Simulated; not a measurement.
# Molecular dynamics, with input and output: C$_{8}$H$_{11}$N (part 1 of 2)

- system: C$_{8}$H$_{11}$N, SMILES CCNc1ccccc1
- method: RKS r2SCAN-d4/6-31G*

The geometry comes from this level: PBE0-D4/def2-TZVP. Figures and captions count atoms from 1; the log counts them from 0 in places.

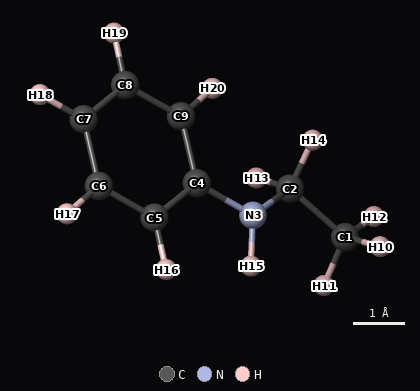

Figure 1. The structure as given in the input (ball-and-stick view, seen at a tilt; atoms are numbered from 1 in the order of the input). Bond lengths as drawn: C–C 1.38 to 1.51 Å, C–H 1.08 to 1.10 Å, C–N 1.38 to 1.44 Å and H–N 1.01 Å.

Key numbers:

| quantity | value |
| --- | --- |
| outcome | finished |
| mean temperature over the second half | 481 K |
| trajectory | 20 steps, 40 fs |
| ensemble | nve |
| temperature in the input | 1000 K |
| time step | 2 fs |
| potential energy (last step) | −9958.4343 eV |
| mean-field energy (last step) | −9958.2926 eV |
| dispersion energy (last step) | −0.1417 eV |
| SCF solution under orbital rotations (last step) | stable |
| largest force (length of the vector) (last step) | 3.450 eV/Å |
| dipole moment (last step) | 2.00 D |
| hardware | 2 CPU threads, shared host |
| wall time | 2.2 min (CPU time 4.3 min) |
| peak memory | 0.33 GiB |

Notes:

So short a trajectory is not equilibrated.

Input:
```yaml
crystal:
  periodic: [false, false, false]
  atoms:
    - {symbol: C, position_ang: [-1.688364, -2.749671, -0.832056]}
    - {symbol: C, position_ang: [-0.649977, -1.888014, -0.147368]}
    - {symbol: N, position_ang: [-0.881688, -0.496484, -0.438147]}
    - {symbol: C, position_ang: [-0.014707, 0.488858, -0.017739]}
    - {symbol: C, position_ang: [-0.121693, 1.779477, -0.551858]}
    - {symbol: C, position_ang: [0.709429, 2.793936, -0.121472]}
    - {symbol: C, position_ang: [1.671734, 2.558995, 0.853765]}
    - {symbol: C, position_ang: [1.784163, 1.284838, 1.383872]}
    - {symbol: C, position_ang: [0.959172, 0.254700, 0.957151]}
    - {symbol: H, position_ang: [-2.695370, -2.474790, -0.510311]}
    - {symbol: H, position_ang: [-1.634821, -2.641572, -1.919460]}
    - {symbol: H, position_ang: [-1.528983, -3.803071, -0.596990]}
    - {symbol: H, position_ang: [0.360385, -2.201401, -0.454107]}
    - {symbol: H, position_ang: [-0.708610, -2.040016, 0.936065]}
    - {symbol: H, position_ang: [-1.309572, -0.320913, -1.332656]}
    - {symbol: H, position_ang: [-0.874935, 1.978150, -1.308285]}
    - {symbol: H, position_ang: [0.604784, 3.783340, -0.553073]}
    - {symbol: H, position_ang: [2.321995, 3.356975, 1.190344]}
    - {symbol: H, position_ang: [2.530895, 1.078741, 2.142981]}
    - {symbol: H, position_ang: [1.074361, -0.732579, 1.385746]}
basis:
  gaussian: {orbitals: "6-31G*"}
hamiltonian: {xc: {name: r2SCAN}, dispersion: d4}
md: {timestep: 2 fs, n_steps: 20, ensemble: nve, temperature: 1000, initial_velocities: maxwell_boltzmann, seed: 698}
```

Run as:
```bash
dft run in.yaml --threads 2 --pin off --events-out ev --progress --plain --max-ram 22528MiB --backend cpu
```

Log:
```
Functional definition: r2SCAN
  name "r2SCAN"
  cite "Furness, Kaplan, Ning, Perdew & Sun, J. Phys. Chem. Lett. 11, 8208 (2020) doi:10.1021/acs.jpclett.0c02405"
  cite "Furness, Kaplan, Ning, Perdew & Sun, J. Phys. Chem. Lett. 11, 9248 (2020) doi:10.1021/acs.jpclett.0c03077"
  parent r2scan
  parameter k0 = 0.174
  parameter k1 = 0.065
  parameter a1 = 4.9479
  exchange = r2scan_x(k0 = k0, k1 = k1, a1 = a1)
  correlation = r2scan_c
1976 factors; their error is unknown
mean field evaluation 1: about -9947.2178 eV, gradient 7.0e1 eV
mean field evaluation 2: about -9942.8567 eV, gradient 8.2e1 eV
mean field evaluation 4: about -9959.3198 eV, gradient 4.5e0 eV
mean field evaluation 8: about -9959.3727 eV, gradient 2.1e-1 eV
mean field evaluation 16: about -9959.1993 eV, gradient 5.2e-3 eV
mean field -9959.19925285 eV, -365.9938219544 hartree, gradient 7.2e-5 eV, S^2 0.000000; 0 other end points of the search recorded, 0 dependent functions left out
the calculation of the forces begins
reference -9959.19926212 eV, -365.9938222952 hartree; 33, 33 occupied and 124, 124 virtual orbitals, 1976 factors
md step     0: t =     0.00 fs  T =  1000.0 K  F+E_penalty+E_count = -9959.34042984 eV  E_kin = 2.326680 eV  conserved = -9957.01374986 eV  (31 SCF iters)
these checks for a lower state are left out or cut short: starts, cluster_reference, orbital_swaps, neighbouring_geometries, increment
1976 factors; their error is unknown
mean field -9958.54865556 eV, -365.9699129451 hartree, gradient 1.6e-5 eV, S^2 0.000000; 0 other end points of the search recorded, 0 dependent functions left out
[... from here on the field's lines of each further geometry are left out, up to the last ...]
md step     1: t =     2.00 fs  T =   777.5 K  F+E_penalty+E_count = -9958.69025978 eV  E_kin = 1.809091 eV  conserved = -9956.88116851 eV  (32 SCF iters, 5 dispersion substeps)
md step     2: t =     4.00 fs  T =   500.4 K  F+E_penalty+E_count = -9958.06426577 eV  E_kin = 1.164369 eV  conserved = -9956.89989697 eV  (32 SCF iters, 5 dispersion substeps)
md step     3: t =     6.00 fs  T =   297.4 K  F+E_penalty+E_count = -9957.56471886 eV  E_kin = 0.691865 eV  conserved = -9956.87285427 eV  (32 SCF iters, 5 dispersion substeps)
md step     4: t =     8.00 fs  T =   318.9 K  F+E_penalty+E_count = -9957.59664072 eV  E_kin = 0.742065 eV  conserved = -9956.85457539 eV  (33 SCF iters, 5 dispersion substeps)
md step     5: t =    10.00 fs  T =   539.0 K  F+E_penalty+E_count = -9958.21768799 eV  E_kin = 1.254018 eV  conserved = -9956.96367037 eV  (32 SCF iters, 5 dispersion substeps)
md step     6: t =    12.00 fs  T =   569.9 K  F+E_penalty+E_count = -9958.21029130 eV  E_kin = 1.325900 eV  conserved = -9956.88439150 eV  (32 SCF iters, 5 dispersion substeps)
md step     7: t =    14.00 fs  T =   573.6 K  F+E_penalty+E_count = -9958.27287340 eV  E_kin = 1.334620 eV  conserved = -9956.93825334 eV  (32 SCF iters, 5 dispersion substeps)
md step     8: t =    16.00 fs  T =   494.3 K  F+E_penalty+E_count = -9958.04027321 eV  E_kin = 1.150076 eV  conserved = -9956.89019741 eV  (32 SCF iters, 5 dispersion substeps)
md step     9: t =    18.00 fs  T =   478.0 K  F+E_penalty+E_count = -9957.98462093 eV  E_kin = 1.112161 eV  conserved = -9956.87246005 eV  (31 SCF iters, 5 dispersion substeps)
md step    10: t =    20.00 fs  T =   529.6 K  F+E_penalty+E_count = -9958.18288810 eV  E_kin = 1.232115 eV  conserved = -9956.95077312 eV  (31 SCF iters, 5 dispersion substeps)
md step    11: t =    22.00 fs  T =   445.2 K  F+E_penalty+E_count = -9957.91263413 eV  E_kin = 1.035818 eV  conserved = -9956.87681660 eV  (32 SCF iters, 5 dispersion substeps)
md step    12: t =    24.00 fs  T =   420.2 K  F+E_penalty+E_count = -9957.88058015 eV  E_kin = 0.977725 eV  conserved = -9956.90285474 eV  (33 SCF iters, 5 dispersion substeps)
md step    13: t =    26.00 fs  T =   420.0 K  F+E_penalty+E_count = -9957.89856874 eV  E_kin = 0.977120 eV  conserved = -9956.92144872 eV  (32 SCF iters, 5 dispersion substeps)
md step    14: t =    28.00 fs  T =   430.5 K  F+E_penalty+E_count = -9957.86668064 eV  E_kin = 1.001708 eV  conserved = -9956.86497246 eV  (32 SCF iters, 5 dispersion substeps)
md step    15: t =    30.00 fs  T =   551.2 K  F+E_penalty+E_count = -9958.23945551 eV  E_kin = 1.282415 eV  conserved = -9956.95704057 eV  (31 SCF iters, 5 dispersion substeps)
md step    16: t =    32.00 fs  T =   493.6 K  F+E_penalty+E_count = -9958.04066880 eV  E_kin = 1.148350 eV  conserved = -9956.89231873 eV  (32 SCF iters, 5 dispersion substeps)
md step    17: t =    34.00 fs  T =   458.0 K  F+E_penalty+E_count = -9957.97754612 eV  E_kin = 1.065522 eV  conserved = -9956.91202393 eV  (32 SCF iters, 5 dispersion substeps)
md step    18: t =    36.00 fs  T =   438.4 K  F+E_penalty+E_count = -9957.92183439 eV  E_kin = 1.020021 eV  conserved = -9956.90181368 eV  (32 SCF iters, 5 dispersion substeps)
md step    19: t =    38.00 fs  T =   475.3 K  F+E_penalty+E_count = -9957.96751728 eV  E_kin = 1.105760 eV  conserved = -9956.86175777 eV  (54 SCF iters, 5 dispersion substeps)
the calculation of the forces begins
reference -9958.29262128 eV, -365.9605038589 hartree; 33, 33 occupied and 124, 124 virtual orbitals, 1976 factors
1976 factors; their error is unknown
mean field evaluation 192: about -9958.2918 eV, gradient 6.5e-1 eV
mean field -9958.29261209 eV, -365.9605035211 hartree, gradient 1.7e-5 eV, S^2 0.000000; 1 other end points of the search recorded, 0 dependent functions left out
the calculation of the forces begins
reference -9958.29262128 eV, -365.9605038589 hartree; 33, 33 occupied and 124, 124 virtual orbitals, 1976 factors
md step    20: t =    40.00 fs  T =   629.0 K  F+E_penalty+E_count = -9958.43428960 eV  E_kin = 1.463550 eV  conserved = -9956.97074007 eV  (54 SCF iters, 5 dispersion substeps)
```

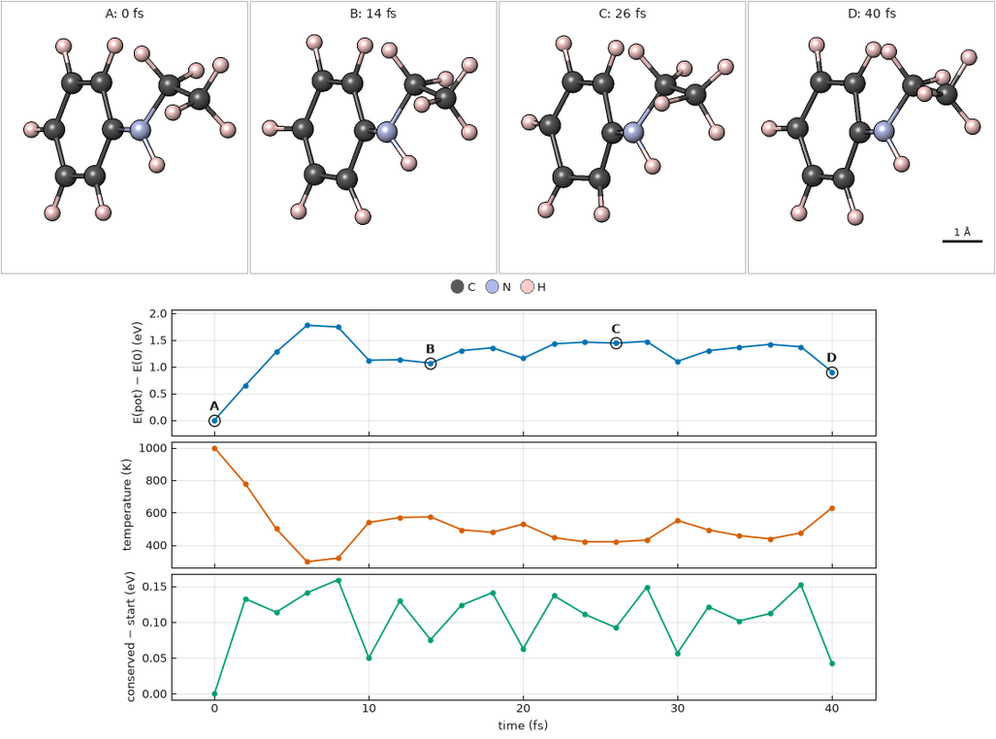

Figure 2. Frames of the molecular dynamics (ball-and-stick, seen at a tilt) above the curves, on which the letters mark them. The trajectory kept here has 21 frames over 40 fs. The temperature starts at 1000 K, ranges from 297 to 1000 K and averages 481 K over the second half. The potential energy ends 0.906 eV above its first value. The conserved quantity stays within 0.16 eV. After an unweighted best fit of the last frame on the first, the root-mean-square displacement is 0.22 Å, and H10 has moved furthest (0.45 Å).

```
Total energy: -9958.43429880 eV, -365.9657104115 hartree
Atom 0 at    -1.663143    -2.824027    -0.757198 Å, force     2.074119     0.114155     1.922200 eV/Å
Atom 1 at    -0.601749    -1.789767    -0.105392 Å, force    -2.497406    -2.181154    -0.951265 eV/Å
Atom 2 at    -0.980245    -0.452032    -0.388325 Å, force     0.344648     1.413725     0.097480 eV/Å
Atom 3 at    -0.031729     0.548610    -0.075947 Å, force    -0.617555    -0.908684    -0.852575 eV/Å
Atom 4 at    -0.025379     1.850401    -0.638596 Å, force    -1.132251    -1.977096    -0.477048 eV/Å
Atom 5 at     0.762240     2.812829    -0.115411 Å, force     0.091834     1.432530     0.178583 eV/Å
Atom 6 at     1.586227     2.555310     0.953719 Å, force     0.783580    -1.072789     0.819576 eV/Å
Atom 7 at     1.733475     1.194552     1.374446 Å, force     0.571120     0.806834    -0.218386 eV/Å
Atom 8 at     0.976070     0.161101     0.825597 Å, force    -0.489442     0.489629     0.231066 eV/Å
Atom 9 at    -2.652250    -2.927977    -0.254183 Å, force     0.501552     0.697190    -0.577548 eV/Å
Atom 10 at    -1.638555    -2.653416    -1.820714 Å, force    -0.629157    -0.145992    -0.623230 eV/Å
Atom 11 at    -1.122507    -3.761127    -0.525968 Å, force    -0.462381    -0.155381    -0.539274 eV/Å
Atom 12 at     0.362426    -2.035794    -0.575364 Å, force     0.225765    -0.208799     0.400577 eV/Å
Atom 13 at    -0.649548    -2.042947     0.963923 Å, force     0.500216     0.349288    -0.014931 eV/Å
Atom 14 at    -1.485323    -0.377081    -1.260903 Å, force     0.048299     0.369691    -0.149807 eV/Å
Atom 15 at    -0.601760     2.123840    -1.508429 Å, force    -0.645475    -0.310080    -0.180596 eV/Å
Atom 16 at     0.628825     3.805153    -0.544738 Å, force     0.393279     0.163339     0.172588 eV/Å
Atom 17 at     2.116018     3.398364     1.396292 Å, force     0.293452    -0.395048     0.198168 eV/Å
Atom 18 at     2.527818     0.922282     2.057930 Å, force     0.081472     0.159565     0.408930 eV/Å
Atom 19 at     0.996730    -0.917985     1.111699 Å, force     0.564333     1.359080     0.155494 eV/Å
Dipole moment:    -0.138894    -0.313132    -0.238182 e Å
```

Trajectory as extended XYZ (Å, eV, eV/Å), 11 of the 21 frames kept, from step=0 to step=20:
```
20
Properties=species:S:1:pos:R:3:forces:R:3 step=0 time_fs=0.0 energy=-9959.34043 temperature=1000.0
C    -1.6884   -2.7497   -0.8321   -0.0908  -0.0723  -0.0475
C    -0.6500   -1.8880   -0.1474    0.1003  -0.1383   0.0526
N    -0.8817   -0.4965   -0.4381   -0.2219   0.0203   0.0819
C    -0.0147    0.4889   -0.0177   -0.0537  -0.0490  -0.0456
C    -0.1217    1.7795   -0.5519   -0.2204   0.0543  -0.2265
C     0.7094    2.7939   -0.1215   -0.0017   0.2895  -0.0968
C     1.6717    2.5590    0.8538    0.1811   0.2618   0.0783
C     1.7842    1.2848    1.3839    0.1888  -0.0883   0.2143
C     0.9592    0.2547    0.9572    0.0776  -0.2820   0.1628
H    -2.6954   -2.4748   -0.5103   -0.1311   0.0478   0.0431
H    -1.6348   -2.6416   -1.9195    0.0072   0.0149  -0.1490
H    -1.5290   -3.8031   -0.5970    0.0223  -0.1407   0.0298
H     0.3604   -2.2014   -0.4541    0.1707  -0.0601  -0.0368
H    -0.7086   -2.0400    0.9361   -0.0078  -0.0048   0.1470
H    -1.3096   -0.3209   -1.3327   -0.1110   0.0370  -0.2470
H    -0.8749    1.9782   -1.3083   -0.1266   0.0246  -0.1255
H     0.6048    3.7833   -0.5531   -0.0223   0.1531  -0.0737
H     2.3220    3.3570    1.1903    0.1043   0.1289   0.0530
H     2.5309    1.0787    2.1430    0.1166  -0.0415   0.1188
H     1.0744   -0.7326    1.3857    0.0184  -0.1551   0.0668
20
Properties=species:S:1:pos:R:3:forces:R:3 step=2 time_fs=4.0 energy=-9958.06427 temperature=500.4
C    -1.6773   -2.7071   -0.8068    0.1480  -1.1336  -1.3427
C    -0.6323   -1.8480   -0.1288    0.8831  -0.6643   0.2883
N    -0.8929   -0.4885   -0.3984   -2.4908  -0.2281  -3.6976
C    -0.0493    0.4772   -0.1036    3.8032   0.5697   4.3846
C    -0.1165    1.7713   -0.5451   -1.3115   0.5758  -2.7766
C     0.6859    2.7679   -0.1312    2.1761   0.9405   2.0802
C     1.6777    2.5456    0.8651   -0.7146   2.1350  -0.4317
C     1.8036    1.2506    1.3979   -0.2967   0.8248  -0.3625
C     0.9459    0.2242    0.9542   -0.2875  -0.0394  -0.6608
H    -2.7359   -2.5500   -0.6245   -0.1524   0.1128   0.9941
H    -1.6838   -2.6829   -1.9362    0.7099   0.7775   0.7081
H    -1.3778   -3.7455   -0.6844   -0.4308  -0.4588   0.5876
H     0.3755   -2.2266   -0.4497   -0.2351   0.4605  -0.4576
H    -0.4611   -1.8651    0.9677   -1.2059  -0.8928  -0.1379
H    -1.2676   -0.3222   -1.3616    0.0109  -0.4516   1.0254
H    -0.6737    2.1033   -1.4294   -0.7688  -0.7916   0.1849
H     0.5213    3.7650   -0.5273    0.1707   0.0943  -0.0905
H     2.1667    3.5379    1.2136   -0.1776  -2.2216  -0.1996
H     2.5815    1.1603    2.1518   -0.1387  -0.7166   0.1726
H     0.9935   -0.8088    1.3783    0.3087   1.1074  -0.2683
```

Hardware: 2 threads of AMD EPYC 7R13. The machine was shared, and the program was a development build.
